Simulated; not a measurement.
# YMnO₃ seen along its three axes

YMnO₃ in the hexagonal space group P6₃/mmc; a = 3.584 Å and c = 11.258 Å. This is the relaxed structure, by PBE with D3(BJ) dispersion.

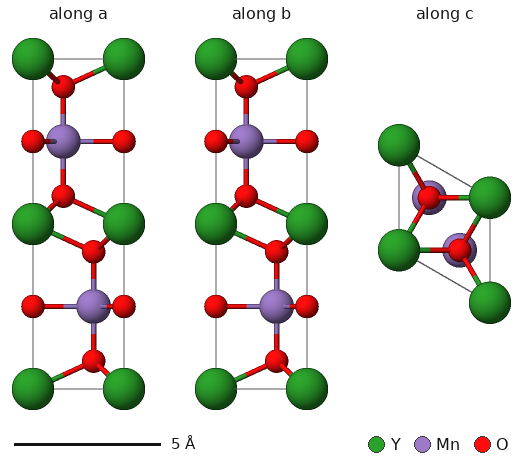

Down c the outline of the cell is a rhombus with angles of 60° and 120°, 3.58 Å on a side. The other two views show the cell's height c = 11.26 Å.

Atoms that lie behind one another merge in such a view: the 26 balls drawn show at 16 places down a, 16 places down b and 6 places down c.

The run (cell relaxation, PBE+D3(BJ), spin-polarised, YMnO3, 10 atoms, k-mesh 9×9×4, cutoff 420 eV) took 54 s on 8 threads of Arm Neoverse V1, shared host.
